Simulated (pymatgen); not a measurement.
# Indexing a cubic powder pattern

The plot shows the powder lines of a cubic crystal, for Mo Kα radiation (0.7107 Å). The first eight lines stand at 2θ = 11.62°, 13.43°, 19.04°, 22.36°, 23.37°, 27.05°, 29.53° and 30.32°. What is the lattice, and how long is the edge of its cell?

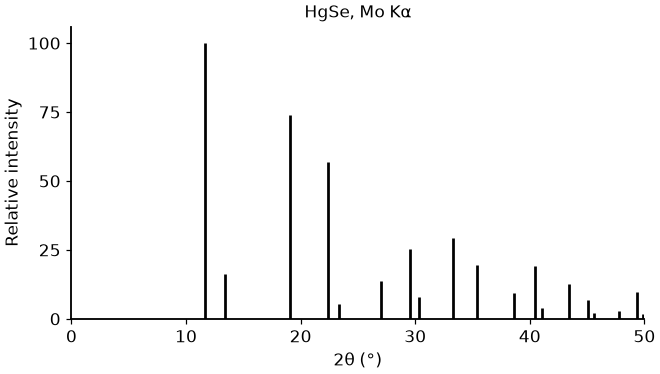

## Solution

For a cubic cell sin² θ = λ²(h² + k² + l²)/(4a²), so the values of sin² θ stand to each other as sums of three squares. Divided by the first they become whole only when multiplied by 3:

```
2θ (°)   sin² θ  ratio to the first  × 3  hkl  a (Å)
 11.62  0.01025               1.000    3  111  6.080
 13.43  0.01367               1.334    4  200  6.078
 19.04  0.02735               2.669    8  220  6.077
 22.36  0.03759               3.669   11  311  6.079
 23.37  0.04102               4.003   12  222  6.078
 27.05  0.05469               5.337   16  400  6.078
 29.53  0.06495               6.338   19  331  6.078
 30.32  0.06839               6.674   20  420  6.077
```

The sums 3, 4, 8, 11, 12, 16, 19, 20 belong to indices that are all even or all odd ((111), (200), (220), (311), (222), (400), (331), (420)), which marks a face-centred lattice. Each line then gives a = λ√(h² + k² + l²)/(2 sin θ); the mean is 6.078 Å. The pattern is a simulation for HgSe, whose cell in it measures 6.078 Å. Lines under 1 % of the strongest are left out.

The run (pymatgen, X-ray powder pattern, HgSe) took 1.5 s on 1 thread of Arm Neoverse V2, shared host.
